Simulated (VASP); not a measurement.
## PtSe2 (Sudovikovite): phonons from a supercell

Wanted: whether PtSe2 (Sudovikovite) is dynamically stable, and its vibrational spectrum. The start is a cell from a database of measured crystal structures.

Method: PBEsol; plane waves and PAW (Pt, Se), in VASP 6.6.1.

The database entry behind the starting cell has ideal inner coordinates that were not refined, so it need not match the best structure at ambient conditions.

### 1. The starting structure

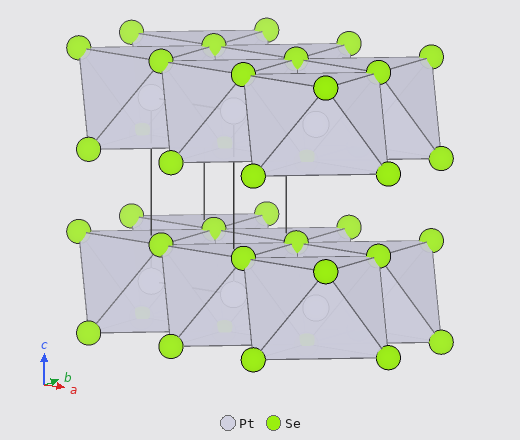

The cell as given, slightly off an axis (platinum light grey, selenium green). 2×1×1 cells are drawn. Some periodic images of atoms are drawn too.

As a file:

```xyz
3
Lattice="3.7240 0.0000 0.0000 -1.8620 3.2251 0.0000 0.0000 0.0000 5.0620" Properties=species:S:1:pos:R:3 pbc="T T T"
Pt    0.0000    0.0000    0.0000
Se    1.8620    1.0750    3.7965
Se    0.0000    2.1501    1.2655
```

### 2. Relax the host

Cell and atoms are relaxed first, so that later runs start from this functional's own cell.

File INCAR:

```
SYSTEM = PtSe2
PREC = Accurate
ENCUT = 350
EDIFF = 1E-06
NELM = 120
ISMEAR = 0
SIGMA = 0.05
LREAL = .FALSE.
ALGO = Normal
GGA = PS
NBANDS = 17
LASPH = .TRUE.
LORBIT = 11
LWAVE = .FALSE.
LCHARG = .FALSE.
KPAR = 4
IBRION = 2
NSW = 40
ISIF = 3
EDIFFG = -0.02
POTIM = 0.4
```

File POSCAR:

```
PtSe2
1.0
    3.7240000000      0.0000000000      0.0000000000
   -1.8620000000      3.2250786037      0.0000000000
    0.0000000000      0.0000000000      5.0620000000
Pt Se
1 2
Direct
    0.0000000000      0.0000000000      0.0000000000
    0.6666666667      0.3333333333      0.7500000000
    0.3333333333      0.6666666667      0.2500000000
```

File KPOINTS:

```
Automatic mesh
0
Gamma
6 6 4
0 0 0
```

Potentials, in the order of the species: Pt and Se (PBE family, release 64).

Launch:

```console
> mpirun -np 4 vasp_std
```

Log:

```text
[banner, memory and clock lines left out]
running    4 mpi-ranks, on    1 nodes
 distrk:  each k-point on    1 cores,    4 groups
 distr:  one band on    1 cores,    1 groups

 POSCAR found type information on POSCAR PtSe
 POSCAR found :  2 types and       3 ions
|                                                                             |
|               ----> ADVICE to this user running VASP <----                  |
|                                                                             |
|     You enforced a specific xc type in the INCAR file but a different       |
|     [... a line on the potential file left out ...]
|     I HOPE YOU KNOW WHAT YOU ARE DOING!                                     |
|                                                                             |

 LDA part: xc-table for (Slater+PW92), standard interpolation
 POSCAR, INCAR and KPOINTS ok, starting setup
 FFT: planning ... GRIDC
 FFT: planning ... GRID_SOFT
 FFT: planning ... GRID
 WAVECAR not read
 entering main loop
       N       E                     dE             d eps       ncg     rms          rms(c)
DAV:   1     0.826294535391E+02    0.82629E+02   -0.80730E+03   856   0.817E+02
DAV:   2    -0.134276387285E+02   -0.96057E+02   -0.93891E+02  1034   0.187E+02
DAV:   3    -0.167318932956E+02   -0.33043E+01   -0.32891E+01   966   0.356E+01
DAV:   4    -0.167527968733E+02   -0.20904E-01   -0.20898E-01  1057   0.312E+00
DAV:   5    -0.167530385725E+02   -0.24170E-03   -0.24170E-03   992   0.311E-01    0.133E+01
DAV:   6    -0.161282863169E+02    0.62475E+00   -0.48466E+00   842   0.198E+01    0.790E+00
DAV:   7    -0.159134599764E+02    0.21483E+00   -0.91132E-01   843   0.936E+00    0.392E+00
DAV:   8    -0.158865093898E+02    0.26951E-01   -0.57436E-02   866   0.175E+00    0.856E-01
DAV:   9    -0.158841902930E+02    0.23191E-02   -0.64179E-03   961   0.745E-01    0.216E-01
DAV:  10    -0.158842566151E+02   -0.66322E-04   -0.86222E-04   956   0.214E-01    0.470E-02
DAV:  11    -0.158842397232E+02    0.16892E-04   -0.10965E-04   954   0.101E-01    0.189E-02
DAV:  12    -0.158842392391E+02    0.48407E-06   -0.11927E-05   902   0.259E-02    0.556E-03
DAV:  13    -0.158842394031E+02   -0.16397E-06   -0.62505E-07   640   0.553E-03
   1 F= -.15884239E+02 E0= -.15882904E+02  d E =-.158842E+02
 curvature:   0.00 expect dE= 0.000E+00 dE for cont linesearch  0.000E+00
 trial: gam= 0.00000 g(F)=  0.873E-02 g(S)=  0.261E-01 ort = 0.000E+00 (trialstep = 0.100E+01)
 search vector abs. value=  0.349E-01
 bond charge predicted
       N       E                     dE             d eps       ncg     rms          rms(c)
DAV:   1    -0.160157584485E+02   -0.13152E+00   -0.28590E+00   851   0.133E+01    0.232E+00
DAV:   2    -0.159178300413E+02    0.97928E-01   -0.57748E-01   847   0.745E+00    0.173E+00
DAV:   3    -0.158881321349E+02    0.29698E-01   -0.66191E-02   857   0.252E+00    0.723E-01
DAV:   4    -0.158823562810E+02    0.57759E-02   -0.25690E-02   848   0.938E-01    0.238E-01
DAV:   5    -0.158824203253E+02   -0.64044E-04   -0.53543E-04   884   0.155E-01    0.135E-01
DAV:   6    -0.158824265342E+02   -0.62089E-05   -0.11880E-04  1027   0.792E-02    0.100E-02
DAV:   7    -0.158824269932E+02   -0.45902E-06   -0.43922E-06   937   0.149E-02
   2 F= -.15882427E+02 E0= -.15881001E+02  d E =0.181241E-02
[... from here on, the cycles between the ionic steps are left out ...]
   3 F= -.15892272E+02 E0= -.15890860E+02  d E =-.803238E-02
   4 F= -.15894097E+02 E0= -.15892661E+02  d E =-.182567E-02
   5 F= -.15899675E+02 E0= -.15898532E+02  d E =-.740319E-02
   6 F= -.15907844E+02 E0= -.15907012E+02  d E =-.155718E-01
   7 F= -.15895115E+02 E0= -.15894341E+02  d E =-.284359E-02
   8 F= -.15908846E+02 E0= -.15907999E+02  d E =-.165741E-01
   9 F= -.15908913E+02 E0= -.15908063E+02  d E =-.166411E-01
  10 F= -.15908572E+02 E0= -.15907718E+02  d E =0.340546E-03
  11 F= -.15908969E+02 E0= -.15908117E+02  d E =-.561028E-04
  12 F= -.15908980E+02 E0= -.15908126E+02  d E =-.112659E-04
 trial-energy change:   -0.000011  1 .order    0.000005   -0.000171    0.000182
 step:   1.4350(harm=  1.2555)  dis= 0.00109  next Energy=   -15.909019 (dE=-0.503E-04)
 bond charge predicted
       N       E                     dE             d eps       ncg     rms          rms(c)
DAV:   1    -0.159091859714E+02   -0.20551E-03   -0.61373E-03   849   0.532E-01    0.665E-02
DAV:   2    -0.159090546267E+02    0.13134E-03   -0.59693E-04   838   0.227E-01    0.420E-02
DAV:   3    -0.159090285480E+02    0.26079E-04   -0.76502E-05   919   0.808E-02    0.172E-02
DAV:   4    -0.159090207638E+02    0.77843E-05   -0.27133E-05   897   0.309E-02    0.597E-03
DAV:   5    -0.159090205016E+02    0.26219E-06   -0.13873E-06   569   0.883E-03
  13 F= -.15909021E+02 E0= -.15908166E+02  d E =-.515363E-04
 curvature:  -0.88 expect dE=-0.169E-05 dE for cont linesearch -0.813E-07
 trial: gam= 0.00000 g(F)=  0.327E-06 g(S)=  0.159E-05 ort =-0.295E-05 (trialstep = 0.236E+01)
 search vector abs. value=  0.192E-05
 reached required accuracy - stopping structural energy minimisation
```

Elapsed: 30 s, on 4 MPI ranks of AMD EPYC 7R43, shared host; peak memory 0.5 GiB; 1.9 min of CPU time.

Lines that name or quote the potential files are left out of all logs, and their timing lines are given in words.

From OUTCAR (step 2):

```text
ion  position               nearest neighbor table
   1  0.000  0.000  0.000-   2 2.49   3 2.49   2 2.49   3 2.49   2 2.49   3 2.49
   2  0.667  0.333  0.750-   1 2.49   1 2.49   1 2.49
   3  0.333  0.667  0.250-   1 2.49   1 2.49   1 2.49

  LATTYP: Found a hexagonal cell.
 ALAT       =     3.7240000000
 C/A-ratio  =     1.3592910849

 Subroutine GETGRP returns: Found 12 space group operations
 (whereof 12 operations were pure point group operations)

The static configuration has the point symmetry D_3d.

 Found     24 irreducible k-points:

   k-points           NKPTS =     24   k-points in BZ     NKDIM =     24   number of bands    NBANDS=     17

   dimension x,y,z NGX =    24 NGY =   24 NGZ =   32
   dimension x,y,z NGXF=    48 NGYF=   48 NGZF=   64

   ENCUT  =  350.0 eV  25.72 Ry    5.07 a.u.   5.68  5.68  7.72*2*pi/ulx,y,z

   NELECT =      22.0000    total number of electrons

 k-points in reciprocal lattice and weights: Automatic mesh
   0.00000000  0.00000000  0.00000000       0.007
   0.16666667  0.00000000  0.00000000       0.042
   0.33333333 -0.00000000  0.00000000       0.042
   0.50000000 -0.00000000  0.00000000       0.021
   0.16666667  0.16666667  0.00000000       0.042
   0.33333333  0.16666667  0.00000000       0.083
   0.33333333  0.33333333  0.00000000       0.014
   0.00000000  0.00000000  0.25000000       0.014
   0.16666667  0.00000000  0.25000000       0.042
[...]
0.33333333  0.16666667  0.50000000       0.083
   0.33333333  0.33333333  0.50000000       0.014

 average (electrostatic) potential at core
       1 -68.1945       2 -52.5012       3 -52.5012

 E-fermi :   6.5873

 k-point     1 :       0.0000    0.0000    0.0000
  band No.  band energies     occupation
    ...
      6       2.7524      2.00000
      7       2.7524      2.00000
      8       4.1137      2.00000
      9       5.5809      2.00000
     10       5.5809      2.00000
     11       7.3356      0.00000
     12       7.7774      0.00000
     13       7.7774      0.00000
     14       9.8635      0.00000
     15      10.6694      0.00000
    ...

 k-point     2 :       0.1667    0.0000    0.0000
  band No.  band energies     occupation
    ...
      7       2.5667      2.00000
      8       3.5060      2.00000
      9       4.8107      2.00000
     10       5.1552      2.00000
     11       6.0180      2.00000
     12       8.0940      0.00000
     13       8.1863      0.00000
     14      11.2889      0.00000
     15      12.0075      0.00000
     16      13.3956      0.00000
    ...

 k-point     3 :       0.3333   -0.0000    0.0000
  band No.  band energies     occupation
    ...
      7       2.4570      2.00000
      8       3.0088      2.00000
      9       4.0936      2.00000
     10       4.1472      2.00000
     11       4.5723      2.00000
     12       7.6863      0.00000
     13       8.7676      0.00000
     14      11.3694      0.00000
     15      13.0335      0.00000
     16      14.0054      0.00000
    ...

  Total        0.0075089      0.0075089      0.0033007      0.0000000     -0.0000000      0.0000000
  in kB        0.2025391      0.2025391      0.0890300      0.0000000     -0.0000000      0.0000000
  external PRESSURE =       0.1647027 kB  Pullay stress =       0.0000000 kB

  energy-cutoff  :      350.00
  volume of cell :       59.40
      direct lattice vectors                 reciprocal lattice vectors
     3.754638310 -0.000000000 -0.000000000     0.266337239  0.153769876  0.000000000
    -1.877319155  3.251612159  0.000000000     0.000000000  0.307539753  0.000000000
    -0.000000000 -0.000000000  4.865330564     0.000000000 -0.000000000  0.205535880

 POSITION                                       TOTAL-FORCE (eV/Angst)
 -----------------------------------------------------------------------------------
      0.00000      0.00000      0.00000         0.000000     -0.000000     -0.000000
      1.87732      1.08387      3.59153         0.000000      0.000000     -0.002059
     -0.00000      2.16774      1.27380        -0.000000     -0.000000      0.002059
 -----------------------------------------------------------------------------------
    total drift:                               -0.000000      0.000000     -0.000000

  FREE ENERGIE OF THE ION-ELECTRON SYSTEM (eV)
  ---------------------------------------------------
  free  energy   TOTEN  =       -15.9090205016 eV

  energy  without entropy=      -15.9073124664  energy(sigma->0) =      -15.90816648

 reached required accuracy - stopping structural energy minimisation

 total charge
# of ion       s       p       d       tot
------------------------------------------
    1        0.675   0.686   8.039   9.400
    2        1.489   2.206   0.072   3.767
    3        1.489   2.206   0.072   3.767
--------------------------------------------------
tot          3.654   5.098   8.183  16.934

[... 3 further parts left out ...]
```

The k-mesh is coarse for a metal. The PAW data sets were made with PBE, which is usual practice but a small mismatch for other functionals. The run keeps the 12 symmetry operations of its start, so it cannot find a distortion of lower symmetry.

Step by step:

```
step  energy less that of the first step (eV)  largest force (eV/Å)  pressure (GPa)  volume (Å³)
   1                                   0.0000                0.3362            2.06        60.80
   2                                   0.0018                0.1354           -2.80        62.65
   3                                  -0.0080                0.1062           -0.33        61.66
   4                                  -0.0099                0.1073           -0.35        61.49
   5                                  -0.0154                0.1025           -0.32        60.96
   6                                  -0.0236                0.0226           -0.15        59.90
   7                                  -0.0109                0.2216            0.76        57.77
   8                                  -0.0246                0.0020            0.07        59.50
   9                                  -0.0247                0.0109            0.11        59.38
  10                                  -0.0243                0.0479           -0.54        59.59
  11                                  -0.0247                0.0211           -0.07        59.44
  12                                  -0.0247                0.0198            0.13        59.37
  13                                  -0.0248                0.0021            0.02        59.40
```

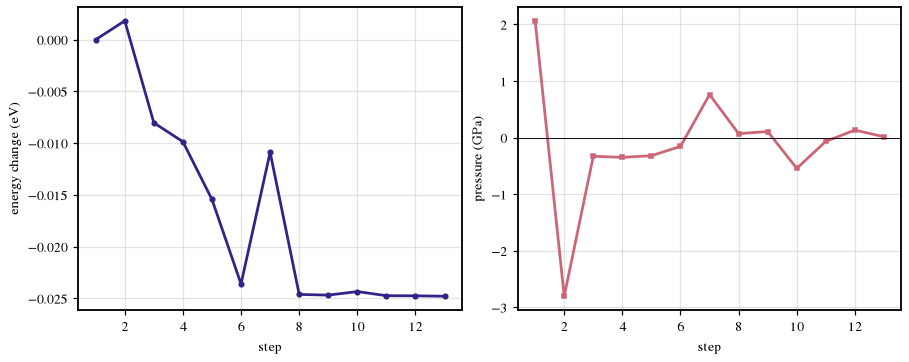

Energy and pressure along the relaxation.

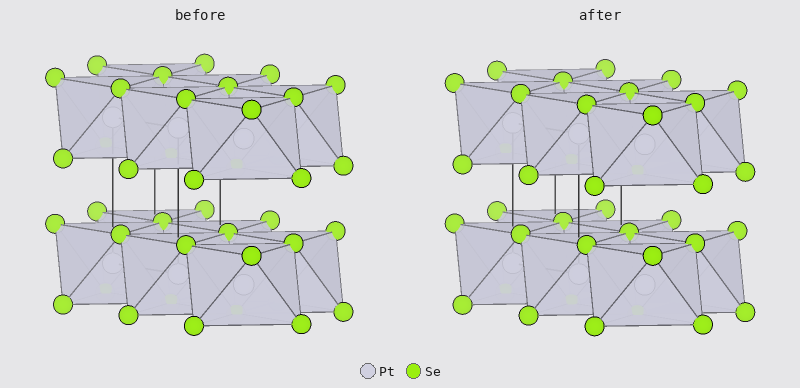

Before and after, at one scale.

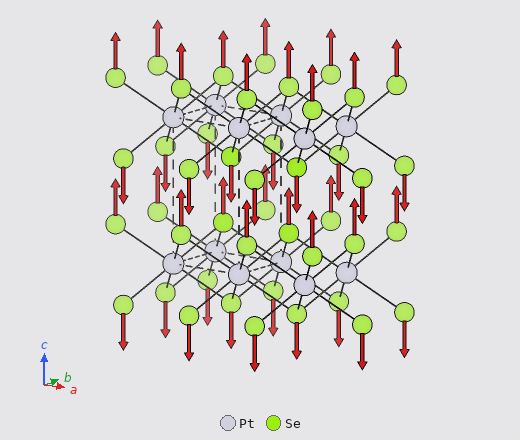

Displacements in the relaxation, exaggerated, measured against the changing cell; the longest in the cell stands for 0.06 Å. 2×1×1 cells are drawn. Some periodic images of atoms are drawn too.

```
conventional cell, symmetrised  before  after  change
                         a (Å)   3.724  3.755  +0.8 %
                         b (Å)   3.724  3.755  +0.8 %
                         c (Å)   5.062  4.865  -3.9 %
              volume (Å³/atom)   20.27  19.80  -2.3 %
```

The atoms that moved most (Å, as changes of fractional coordinates times the final cell):

```
atom     dx     dy      dz  length
 Se2  0.000  0.000  -0.057   0.057
 Se3  0.000  0.000   0.057   0.057
```

Final coordinates:

```xyz
3
Lattice="3.7546 0.0000 0.0000 -1.8773 3.2516 0.0000 0.0000 0.0000 4.8653" Properties=species:S:1:pos:R:3 pbc="T T T"
Pt    0.0000    0.0000    0.0000
Se    1.8773    1.0839    3.5915
Se    0.0000    2.1677    1.2738
```

Numbers from this step:

```
electronic cycles       : 90
electrons               : 22
free energy (TOTEN)     : -15.91 eV
energy at zero smearing : -15.91 eV
Fermi energy            : 6.587 eV
pressure                : 0.01647 GPa
metallic                : yes
```

The run ended after 13 ionic steps, 0.025 eV below its first step, once forces and stress met EDIFFG = -0.02.

(Continued in part 2 of 3.)

[Lines on the potential files, build, host, timing and source positions are cut from VASP's logs without a mark.]

[Logs are printed without paths, hosts, clocks, repeated set-up lines and the standing remarks that a program may print on its own settings, such as how far it seeks lower states.]

[Hosts, paths, dates, database ids (printed as entryN), source tags and the programs' standing remarks are cut or masked in the printed files.]

[Runs that stopped without an error message from VASP are left out.]
